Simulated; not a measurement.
## Ne⁺: atomic calculation

System: the Ne⁺ ion in the configuration [He] 2s2 2p5 (high spin).
Method: scalar-relativistic Kohn-Sham, r2SCAN, spin-polarised, spherical densities, finite nucleus (the in-house radial solver).

### Summary

| quantity | value |
| --- | --- |
| outcome | converged |
| total energy | −128.256331 hartree |
| kinetic energy | 128.263618 hartree |
| electron–nucleus energy | −303.543695 hartree |
| Hartree energy | 58.930662 hartree |
| exchange–correlation energy | −11.906915 hartree |
| radius at density 0.001 e/bohr³ | 2.61 bohr |
| SCF iterations | 17 |
| hardware | 1 CPU thread, shared host |

### Input
```
Z 10
configuration [He] 2s2 2p5
relativity scalar-relativistic
functional r2scan,r2scan
spin polarised
nucleus finite rms 3.0055 fm
c 137.035999084
```

Energies in input and log are in hartree, lengths in bohr (the nuclear radius in fm).

### Output
```
1s      1   1.0000         -31.64811920
2s      1   1.0000          -2.16619496
2p      1   3.0000          -1.25840931
1s      2   1.0000         -31.60419334
2s      2   1.0000          -2.07292036
2p      2   2.0000          -1.15843909
Etot -128.25633074096896
Ekin 128.2636177652348
Encl -303.5436951037582
Eh 58.930661599345385
Exc -11.906915001790978
err 1.0871861779078265e-07
it 17
```

### Orbitals

```tsv
orbital	occupation	energy (eV)	⟨r⟩ (bohr)	outer maximum (bohr)
1s up	1	−861.189	0.1579	0.103
1s down	1	−859.994	0.1577	0.103
2s up	1	−58.945	0.8571	0.669
2s down	1	−56.407	0.8674	0.674
2p up	3	−34.243	0.8699	0.602
2p down	2	−31.523	0.8929	0.612
```

### Slater integrals of the outer shells (hartree)

```
 integral   value
F0(2p,2p)  1.0648
F2(2p,2p)  0.4793
F0(2p,2s)  1.0587
G1(2p,2s)  0.6401
F0(2p,1s)  1.5306
G1(2p,1s)  0.1759
F0(2s,2s)  1.0612
F0(2s,1s)  1.5093
G0(2s,1s)  0.1138
F0(1s,1s)  5.9665
```

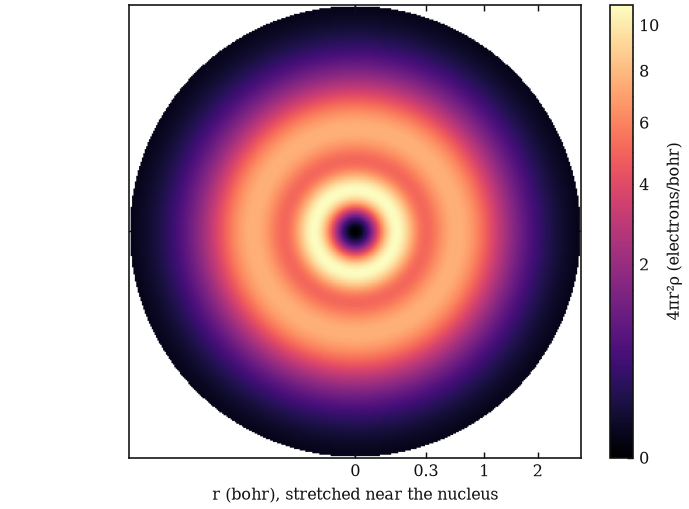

The radial density 4πr²ρ as a disc about the nucleus, with the radius drawn as r to the power 0.5. There are 2 maxima, at r = 0.104 and 0.629 bohr, parted by a minimum at 0.309 bohr, inside which lie 2.2 electrons.

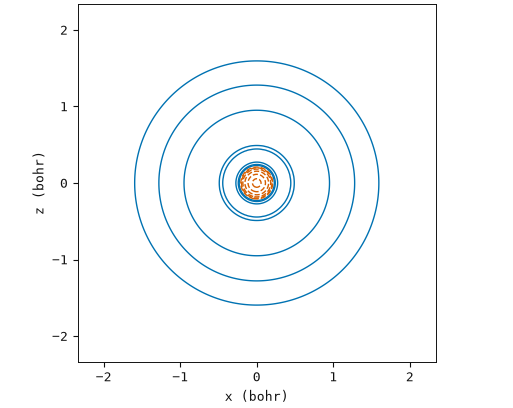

One occupied orbital of up spin is shown. In the xz plane through the nucleus, contours of ψ are drawn, solid for positive and dashed for negative values, each about twice the one before. The radial function comes from the spherical calculation and is multiplied by a real spherical harmonic; the overall sign is chosen so that the largest lobe of P(r) is positive; at the scalar-relativistic level it is the large component. It is 2s of up spin. It has no angular node and 1 radial node, at r = 0.218 bohr. The outermost maximum of P² lies at 0.669 bohr, ⟨r⟩ = 0.857 bohr, 90 % of the charge lies within 1.37 bohr, and the eigenvalue is −58.9 eV, with 1 electron in the shell for this spin.

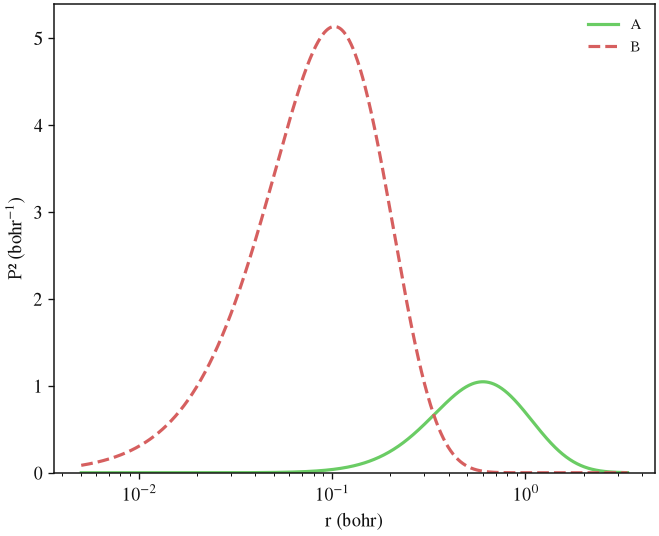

The radial probability densities P² of 1s up and 2p up. A is 2p up; B is 1s up. 1s up: outer maximum at 0.103 bohr, ⟨r⟩ = 0.158 bohr, 0 nodes, eigenvalue −861.2 eV; 2p up: outer maximum at 0.602 bohr, ⟨r⟩ = 0.870 bohr, 0 nodes, eigenvalue −34.2 eV.

Cost: the run behind this needed 0.15 s on one thread (processor not recorded).
